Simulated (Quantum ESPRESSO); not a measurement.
# Angle-resolved view of monolayer T-MgBr2, strain -4 %, part 2 of 3

How far below the vacuum do the levels of monolayer T-MgBr2, strain -4 % lie, and where along the normal do they sit?

Quantum ESPRESSO 7.5; DFT, PBEsol, plane waves, ultrasoft GBRV pseudopotentials, scalar-relativistic.

So far: The structure; Relaxation.

## Step 3: Self-consistent run

The self-consistent run comes first.

scf.in reads:

```
&control
  calculation = 'scf'
  prefix = 'pes'
  outdir = './tmp'
  pseudo_dir = './pp'
  tprnfor = .true.
/
&system
  ibrav = 0
  nat = 3
  ntyp = 2
  ecutwfc = 40.0
  ecutrho = 200.0
  occupations = 'smearing'
  nbnd = 20
  smearing = 'fd'
  degauss = 0.00147
/
&electrons
  conv_thr = 1.8e-08
  mixing_beta = 0.3
  electron_maxstep = 120
  mixing_mode = 'local-TF'
/
ATOMIC_SPECIES
Br 79.9040 br_pbesol_v1.4.uspp.F.UPF
Mg 24.3050 mg_pbesol_v1.4.uspp.F.UPF
CELL_PARAMETERS angstrom
 3.657599840 0.000000000 0.000000000
 -1.828799920 3.167572900 0.000000000
 0.000000000 0.000000000 18.129998190
ATOMIC_POSITIONS crystal
Br 0.333333330 0.666666670 0.585874080
Mg 0.000000000 0.000000000 0.500000000
Br 0.666666670 0.333333330 0.414125920
K_POINTS automatic
12 12 1 0 0 0
```

Started as:

```bash
OMP_NUM_THREADS=1 mpirun -n 4 pw.x -nk 4 -in scf.in > scf.out
```

The log of the run:

```text
[banner, memory and clock lines left out]
Program PWSCF v.7.5 starts

          URL

     Message from routine setup:
     using ibrav=0 with symmetry is DISCOURAGED, use correct ibrav instead

     G-vector sticks info

     bravais-lattice index     =            0
     lattice parameter (alat)  =       6.9119  a.u.
     unit-cell volume          =    1417.4808 (a.u.)^3
     number of atoms/cell      =            3
     number of atomic types    =            2
     number of electrons       =        24.00
     number of Kohn-Sham states=           20
     kinetic-energy cutoff     =      40.0000  Ry
     charge density cutoff     =     200.0000  Ry
     scf convergence threshold =      1.8E-08
     mixing beta               =       0.3000
     number of iterations used =            8  local-TF  mixing
     Exchange-correlation= SLA  PW   PSX  PSC
                           (   1   4  10   8   0   0   0)

     celldm(1)=   6.911862  celldm(2)=   0.000000  celldm(3)=   0.000000
     celldm(4)=   0.000000  celldm(5)=   0.000000  celldm(6)=   0.000000

     crystal axes: (cart. coord. in units of alat)
               a(1) = (   1.000000   0.000000   0.000000 )
               a(2) = (  -0.500000   0.866025   0.000000 )
               a(3) = (   0.000000   0.000000   4.956802 )

     reciprocal axes: (cart. coord. in units 2 pi/alat)
               b(1) = (  1.000000  0.577351 -0.000000 )
               b(2) = (  0.000000  1.154701  0.000000 )
               b(3) = (  0.000000 -0.000000  0.201743 )

     PseudoPot. # 1 for Br read from file:
     ./pp/br_pbesol_v1.4.uspp.F.UPF
     Pseudo is Ultrasoft + core correction, Zval =  7.0
     Generated by new atomic code, or converted to UPF format
     Using radial grid of  879 points,  6 beta functions with:
                l(1) =   0
                l(2) =   0
                l(3) =   1
                l(4) =   1
                l(5) =   2
                l(6) =   2
     Q(r) pseudized with  8 coefficients,  rinner =    1.200   1.200   1.200
                                                       1.200   1.200

     PseudoPot. # 2 for Mg read from file:
     ./pp/mg_pbesol_v1.4.uspp.F.UPF
     Pseudo is Ultrasoft, Zval = 10.0
     Generated by new atomic code, or converted to UPF format
     Using radial grid of  821 points,  7 beta functions with:
                l(1) =   0
                l(2) =   0
                l(3) =   0
                l(4) =   1
                l(5) =   1
                l(6) =   2
                l(7) =   2
     Q(r) pseudized with  8 coefficients,  rinner =    1.200   1.200   1.200
                                                       1.200   1.200

     atomic species   valence    mass     pseudopotential
     Br                7.00    79.90400     Br( 1.00)
     Mg               10.00    24.30500     Mg( 1.00)

     12 Sym. Ops., with inversion, found

   Cartesian axes

     site n.     atom                  positions (alat units)
         1        Br     tau(   1) = (  -0.0000000   0.5773500   2.9040618  )
         2        Mg     tau(   2) = (   0.0000000   0.0000000   2.4784010  )
         3        Br     tau(   3) = (   0.5000000   0.2886750   2.0527402  )

     number of k points=    19  Fermi-Dirac smearing, width (Ry)=  0.0015
                       cart. coord. in units 2pi/alat
        k(    1) = (   0.0000000   0.0000000   0.0000000), wk =   0.0138889
        k(    2) = (   0.0000000   0.0962251   0.0000000), wk =   0.0833333
        k(    3) = (   0.0000000   0.1924502   0.0000000), wk =   0.0833333
        k(    4) = (   0.0000000   0.2886753   0.0000000), wk =   0.0833333
        k(    5) = (   0.0000000   0.3849004   0.0000000), wk =   0.0833333
        k(    6) = (   0.0000000   0.4811254   0.0000000), wk =   0.0833333
        k(    7) = (   0.0000000  -0.5773505   0.0000000), wk =   0.0416667
        k(    8) = (   0.0833333   0.1443376   0.0000000), wk =   0.0833333
        k(    9) = (   0.0833333   0.2405627   0.0000000), wk =   0.1666667
        k(   10) = (   0.0833333   0.3367878   0.0000000), wk =   0.1666667
        k(   11) = (   0.0833333   0.4330129   0.0000000), wk =   0.1666667
        k(   12) = (   0.0833333   0.5292380   0.0000000), wk =   0.1666667
        k(   13) = (   0.1666667   0.2886753   0.0000000), wk =   0.0833333
        k(   14) = (   0.1666667   0.3849004   0.0000000), wk =   0.1666667
        k(   15) = (   0.1666667   0.4811254   0.0000000), wk =   0.1666667
        k(   16) = (   0.1666667   0.5773505   0.0000000), wk =   0.0833333
        k(   17) = (   0.2500000   0.4330129   0.0000000), wk =   0.0833333
        k(   18) = (   0.2500000   0.5292380   0.0000000), wk =   0.1666667
        k(   19) = (   0.3333333   0.5773505   0.0000000), wk =   0.0277778

     Dense  grid:    67703 G-vectors     FFT dimensions: (  32,  32, 160)

     Smooth grid:    48329 G-vectors     FFT dimensions: (  27,  27, 144)

     Initial potential from superposition of free atoms

     starting charge      23.6997, renormalised to      24.0000

     negative rho (up, down):  4.149E-04 0.000E+00
     Starting wfcs are   13 randomized atomic wfcs +    7 random wfcs

     per-process dynamical memory:    57.3 Mb

     Self-consistent Calculation

     iteration #  1     ecut=    40.00 Ry     beta= 0.30
     Davidson diagonalization with overlap
     ethr =  1.00E-02,  avg # of iterations =  8.6

     Threshold (ethr) on eigenvalues was too large:
     Diagonalizing with lowered threshold

     Davidson diagonalization with overlap
     ethr =  2.85E-04,  avg # of iterations =  9.5

     negative rho (up, down):  1.322E-04 0.000E+00

     total energy              =    -206.48908400 Ry
     estimated scf accuracy    <       0.06762829 Ry

     iteration #  2     ecut=    40.00 Ry     beta= 0.30
     Davidson diagonalization with overlap
     ethr =  2.82E-04,  avg # of iterations =  1.2

     negative rho (up, down):  3.700E-07 0.000E+00

     total energy              =    -206.46002670 Ry
     estimated scf accuracy    <       0.04590686 Ry

     iteration #  3     ecut=    40.00 Ry     beta= 0.30
     Davidson diagonalization with overlap
     ethr =  1.91E-04,  avg # of iterations =  2.0

     negative rho (up, down):  3.193E-08 0.000E+00

     total energy              =    -206.46702799 Ry
     estimated scf accuracy    <       0.00288788 Ry

     iteration #  4     ecut=    40.00 Ry     beta= 0.30
     Davidson diagonalization with overlap
     c_bands:  2 eigenvalues not converged
     ethr =  1.20E-05,  avg # of iterations = 13.7

     total energy              =    -206.46748622 Ry
     estimated scf accuracy    <       0.00110310 Ry

     iteration #  5     ecut=    40.00 Ry     beta= 0.30
     Davidson diagonalization with overlap
     ethr =  4.60E-06,  avg # of iterations =  5.4

     total energy              =    -206.46745373 Ry
     estimated scf accuracy    <       0.00028442 Ry

     iteration #  6     ecut=    40.00 Ry     beta= 0.30
     Davidson diagonalization with overlap
     ethr =  1.19E-06,  avg # of iterations =  4.1

     negative rho (up, down):  4.313E-08 0.000E+00

     total energy              =    -206.46748832 Ry
     estimated scf accuracy    <       0.00006947 Ry

     iteration #  7     ecut=    40.00 Ry     beta= 0.30
     Davidson diagonalization with overlap
     ethr =  2.89E-07,  avg # of iterations =  4.2

     negative rho (up, down):  3.376E-07 0.000E+00

     total energy              =    -206.46752147 Ry
     estimated scf accuracy    <       0.00000598 Ry

     iteration #  8     ecut=    40.00 Ry     beta= 0.30
     Davidson diagonalization with overlap
     ethr =  2.49E-08,  avg # of iterations =  6.0

     negative rho (up, down):  1.266E-05 0.000E+00

     total energy              =    -206.46753038 Ry
     estimated scf accuracy    <       0.00000611 Ry

     iteration #  9     ecut=    40.00 Ry     beta= 0.30
     Davidson diagonalization with overlap
     c_bands:  1 eigenvalues not converged
     ethr =  2.49E-08,  avg # of iterations =  6.9

     negative rho (up, down):  1.565E-05 0.000E+00

     total energy              =    -206.46753183 Ry
     estimated scf accuracy    <       0.00000161 Ry

     iteration # 10     ecut=    40.00 Ry     beta= 0.30
     Davidson diagonalization with overlap
     ethr =  6.71E-09,  avg # of iterations =  2.0

     negative rho (up, down):  1.001E-04 0.000E+00

     total energy              =    -206.46753233 Ry
     estimated scf accuracy    <       0.00000092 Ry

     iteration # 11     ecut=    40.00 Ry     beta= 0.30
     Davidson diagonalization with overlap
     ethr =  3.82E-09,  avg # of iterations =  3.7

     negative rho (up, down):  9.177E-05 0.000E+00

     total energy              =    -206.46753265 Ry
     estimated scf accuracy    <       0.00000015 Ry

     iteration # 12     ecut=    40.00 Ry     beta= 0.30
     Davidson diagonalization with overlap
     ethr =  6.24E-10,  avg # of iterations =  4.8

     negative rho (up, down):  8.788E-05 0.000E+00

     total energy              =    -206.46753271 Ry
     estimated scf accuracy    <       0.00000002 Ry

     iteration # 13     ecut=    40.00 Ry     beta= 0.30
     Davidson diagonalization with overlap
     ethr =  9.27E-11,  avg # of iterations =  4.6

     negative rho (up, down):  8.030E-05 0.000E+00

     End of self-consistent calculation

          k = 0.0000 0.0000 0.0000 (  5979 PWs)   bands (ev):

   -77.2351 -44.1977 -44.1977 -44.1892 -17.4815 -16.9619  -6.8864  -4.4192
    -3.6609  -3.6609  -3.3577  -3.3577   1.5289   2.6932   3.4196   3.5051
     4.4651   5.5611   5.9183   5.9186

          k = 0.0000 0.0962 0.0000 (  5984 PWs)   bands (ev):

   -77.2351 -44.1981 -44.1978 -44.1892 -17.4394 -16.9339  -6.8398  -4.4487
    -3.9321  -3.7396  -3.6554  -3.3958   1.8192   3.0232   3.5306   3.6016
     4.5297   5.5170   5.6299   6.0675

          k = 0.0000 0.1925 0.0000 (  6018 PWs)   bands (ev):

   -77.2351 -44.1991 -44.1981 -44.1890 -17.3199 -16.8565  -6.7203  -4.8617
    -4.3364  -4.1957  -3.9326  -3.5083   2.4135   3.4880   3.7650   3.9641
     4.6211   5.1837   5.5851   6.0468

          k = 0.0000 0.2887 0.0000 (  6042 PWs)   bands (ev):

   -77.2350 -44.2006 -44.1984 -44.1887 -17.1439 -16.7503  -6.6203  -5.6364
    -4.9531  -4.2284  -4.1634  -3.6664   2.8596   3.2749   3.8805   4.3583
     4.8070   5.2343   5.7690   6.3148

          k = 0.0000 0.3849 0.0000 (  6062 PWs)   bands (ev):

   -77.2349 -44.2020 -44.1988 -44.1885 -16.9470 -16.6477  -6.7689  -6.2561
    -5.2437  -4.3689  -4.2531  -3.8218   2.5666   3.1651   3.7773   4.7190
     5.0331   5.6932   5.8857   6.4048

          k = 0.0000 0.4811 0.0000 (  6082 PWs)   bands (ev):

   -77.2349 -44.2031 -44.1990 -44.1883 -16.7782 -16.5844  -7.1090  -6.6137
    -5.1621  -4.5075  -4.3323  -3.9324   2.1772   3.1105   3.5005   4.8301
     5.6562   6.2918   6.2985   6.6661

          k = 0.0000-0.5774 0.0000 (  6074 PWs)   bands (ev):

   -77.2349 -44.2034 -44.1991 -44.1882 -16.7035 -16.5713  -7.2582  -6.7407
    -5.0617  -4.5561  -4.3957  -3.9721   2.0330   3.1175   3.3408   4.7776
     6.2550   6.5898   6.7127   7.1012

          k = 0.0833 0.1443 0.0000 (  6017 PWs)   bands (ev):

   -77.2351 -44.1988 -44.1980 -44.1890 -17.3586 -16.8811  -6.7560  -4.6513
    -4.2242  -4.1624  -3.7913  -3.5258   2.2623   3.4629   3.7264   3.8582
     4.5327   5.3825   5.4041   6.1823

          k = 0.0833 0.2406 0.0000 (  6032 PWs)   bands (ev):

[...]
4.7119   5.1689   5.5465   5.9752

          k = 0.0833 0.3368 0.0000 (  6072 PWs)   bands (ev):

[...]
4.9756   5.5147   5.7764   6.1368

          k = 0.0833 0.4330 0.0000 (  6060 PWs)   bands (ev):

[...]
5.3775   5.9111   6.1681   6.3451

          k = 0.0833 0.5292 0.0000 (  6076 PWs)   bands (ev):

[...]
5.7902   6.2841   6.8501   7.2299

          k = 0.1667 0.2887 0.0000 (  6049 PWs)   bands (ev):

[...]
5.0744   5.4022   5.5035   6.0776

          k = 0.1667 0.3849 0.0000 (  6069 PWs)   bands (ev):

[...]
5.4528   5.8638   6.0177   6.2061

          k = 0.1667 0.4811 0.0000 (  6086 PWs)   bands (ev):

[...]
5.7044   6.0527   6.6097   6.9126

          k = 0.1667 0.5774 0.0000 (  6087 PWs)   bands (ev):

   -77.2349 -44.2030 -44.2000 -44.1882 -16.6519 -16.5503  -7.0555  -6.5494
    -5.3510  -5.1252  -4.4494  -4.3178   2.5865   3.8411   4.1288   5.2694
     5.3868   6.9351   6.9735   7.2577

          k = 0.2500 0.4330 0.0000 (  6077 PWs)   bands (ev):

   -77.2349 -44.2024 -44.2002 -44.1882 -16.7259 -16.5545  -6.8068  -6.3023
    -5.6467  -5.0220  -4.7034  -4.2038   2.9874   3.8761   4.4261   5.6475
     5.9996   6.1514   6.5429   6.7407

          k = 0.2500 0.5292 0.0000 (  6068 PWs)   bands (ev):

   -77.2349 -44.2024 -44.2008 -44.1881 -16.6208 -16.5392  -6.8289  -6.3365
    -5.8614  -5.3623  -4.5828  -4.3205   2.8461   4.0717   4.3386   5.8286
     6.2071   6.6970   6.8890   7.3433

          k = 0.3333 0.5774 0.0000 (  6033 PWs)   bands (ev):

   -77.2349 -44.2017 -44.2017 -44.1881 -16.5580 -16.5580  -6.6638  -6.1845
    -6.1845  -5.6396  -4.4512  -4.4512   2.8886   4.2074   4.2074   6.5841
     6.7121   6.8277   6.8278   7.2571

     the Fermi energy is    -0.4235 ev

!    total energy              =    -206.46753269 Ry
     estimated scf accuracy    <          7.2E-09 Ry
     smearing contrib. (-TS)   =       0.00000000 Ry
     internal energy E=F+TS    =    -206.46753269 Ry

     The total energy is F=E-TS. E is the sum of the following terms:
     one-electron contribution =    -671.20914264 Ry
     hartree contribution      =     334.07912045 Ry
     xc contribution           =     -56.12926027 Ry
     ewald contribution        =     186.79174978 Ry

     convergence has been achieved in  13 iterations

     negative rho (up, down):  8.030E-05 0.000E+00

     Forces acting on atoms (cartesian axes, Ry/au):

     atom    1 type  1   force =    -0.00000000   -0.00000000    0.00128911
     atom    2 type  2   force =     0.00000000    0.00000000    0.00000000
     atom    3 type  1   force =     0.00000000    0.00000000   -0.00128911

     Total force =     0.001823     Total SCF correction =     0.000041

     XML data file, charge density, pseudopotentials, collected wavefunctions

                                        0.00s GPU  (     461 calls)
```

Run time: 39 s. Hardware: 4 MPI ranks of Intel Xeon at 2.70GHz, shared host; 2.6 min of CPU time.

Numbers from this step:

| Item | Value |
| --- | --- |
| free energy | -2809.1339 eV |
| Fermi energy | -0.4235 eV |
| gap on the k-mesh | 4.887 eV |

## Step 4: Planar potential and vacuum level

pp.x writes the bare plus Hartree potential and average.x takes its planar mean, whose flat part in the vacuum is the vacuum level.

pp.in reads:

```
&inputpp
  prefix = 'pes'
  outdir = './tmp'
  filplot = 'v.dat'
  plot_num = 11
/
```

average.in reads:

```
1
v.dat
1.0
400
3
3.779
```

Started as:

```bash
OMP_NUM_THREADS=1 pp.x -in pp.in > pp.out
OMP_NUM_THREADS=1 average.x < average.in > average.out
```

The log of the run:

```text
[banner, memory and clock lines left out]
Program POST-PROC v.7.5 starts

          URL

     ./tmp/pes.save/

     IMPORTANT: XC functional enforced from input :
     Exchange-correlation= PBESOL
                           (   1   4  10   8   0   0   0)
     Any further DFT definition will be discarded
     Please, verify this is what you really want

     G-vector sticks info

     negative rho (up, down):  8.030E-05 0.000E+00

     Calling punch_plot, plot_num =  11
     Writing data to file  v.dat
     Message from routine chdens:
     namelist plot not found or invalid, exiting
```

Wall time 4.2 s (1 MPI rank).

This step gave:

```
ionisation potential, upper face                                    : 7.016 eV
upper vacuum level less the lowest empty level (Kohn–Sham affinity) : 2.129 eV
ionisation potential, lower face                                    : 7.016 eV
```

The planar mean, electrostatic potential oscillates, so the rows of the table below give means over windows of 0.91 Å about each position, cut where the curve ends. Its maxima inside the range that stand out by 2 % of the span (Å: eV): 7.48: 9.28, 8.39: -0.882, 9.74: -0.882, 10.65: 9.28. Its minima: 6.93: 0.787, 8.11: -1.85, 9.06: -5.92, 10.02: -1.85, 11.20: 0.787.

From the valence-band maximum. Table of planar mean, electrostatic potential by z; means over each step:

| z (Å) | planar mean, electrostatic potential (eV) |
| --- | --- |
| 0.46 | 7.02 |
| 1.36 | 7.02 |
| 2.27 | 7.02 |
| 3.18 | 7.02 |
| 4.09 | 7.01 |
| 5.00 | 7.00 |
| 5.91 | 6.62 |
| 6.82 | 3.35 |
| 7.73 | 4.36 |
| 8.64 | -3.04 |
| 9.55 | -2.72 |
| 10.46 | 4.94 |
| 11.37 | 3.36 |
| 12.28 | 6.70 |
| 13.19 | 7.00 |
| 14.10 | 7.02 |
| 15.01 | 7.02 |
| 15.92 | 7.02 |
| 16.83 | 7.02 |
| 17.74 | 7.02 |

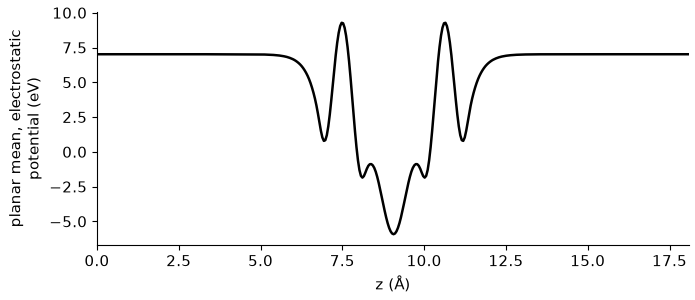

Planar mean, electrostatic potential against z.

(Part 2 of 3 ends here.)

[Logs are printed without paths, hosts, clocks, repeated set-up lines and the standing remarks that a program may print on its own settings, such as how far it seeks lower states.]

[Hosts, paths, dates, database ids (printed as entryN), source tags and the programs' standing remarks are cut or masked in the printed files.]

[Maps of the electrostatic potential energy from the unnamed code leave out the sawtooth potential of an applied field or a dipole correction, so their vacuum need not be flat; work functions include it.]
